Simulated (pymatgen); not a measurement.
# X-ray powder lines of C

Diamond (C) (space group Fd3̄m, No. 227), a = 3.567 Å. What is shown is a simulation from the crystal structure: Cu Kα radiation (1.5418 Å), from 5° to 120°, kinematic theory, the atoms at rest. Lines under 0.5 % of the strongest are left out.

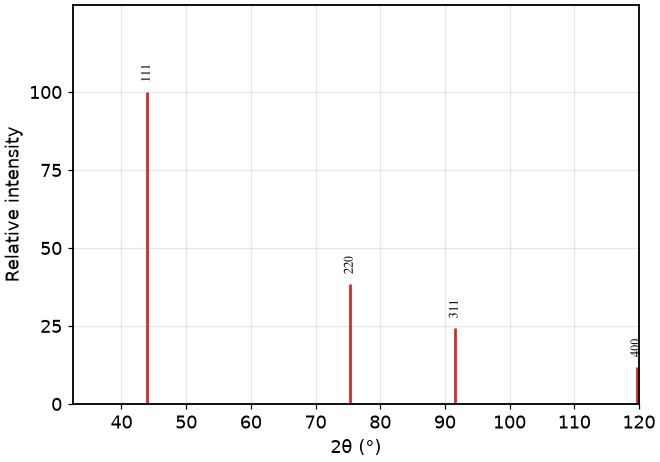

The strongest line is (111) at 2θ = 43.97°, which by Bragg's law belongs to a spacing of 2.059 Å. The next strongest, (220) at 75.37°, reaches 38 % of it. Three lines reach a fifth of the strongest: (111), (220) and (311). In a cubic cell a = d√(h² + k² + l²); (111) at 43.97° has d = 2.0593 Å and so gives a = 2.0593 × √3 = 3.567 Å.

Run time: 2.8 s on 1 thread of Arm Neoverse N1, shared host (pymatgen, X-ray powder pattern, C).
